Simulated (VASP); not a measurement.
# Electron bands of Sr₂NiWO₆

Sr₂NiWO₆, tetragonal, space group I4/m (No. 87), with a = 5.557 Å and c = 7.913 Å. The bands below were calculated in VASP with the PBEsol functional and spin–orbit coupling (5 × 5 × 5 k-points). Dots are the computed points. Zero is the top of the valence band.

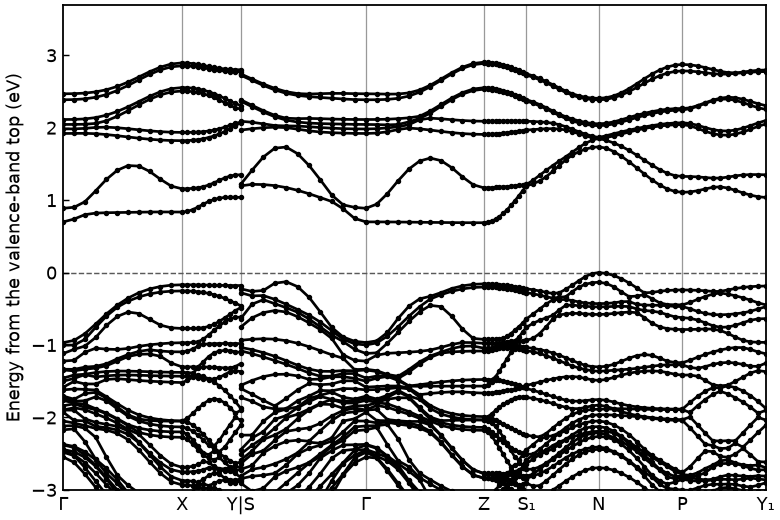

## Questions

1. Where on the path is the highest filled state?
2. Where does the lowest empty state lie?
3. Is the gap on this path direct, and how large is it?

## Answers

1. At N.
2. At Z.
3. Indirect, 0.69 eV; the smallest vertical gap is 0.84 eV.

Gaps from PBEsol tend to fall short of measured ones, often by a third or more.

The run (VASP, SCF and bands, PBEsol, spin-orbit, Sr2NiWO6, 10 atoms, k-mesh 5×5×5, cutoff 520 eV) took 16 min on 8 MPI ranks of Intel Xeon 6975P-C (Granite Rapids), shared host.
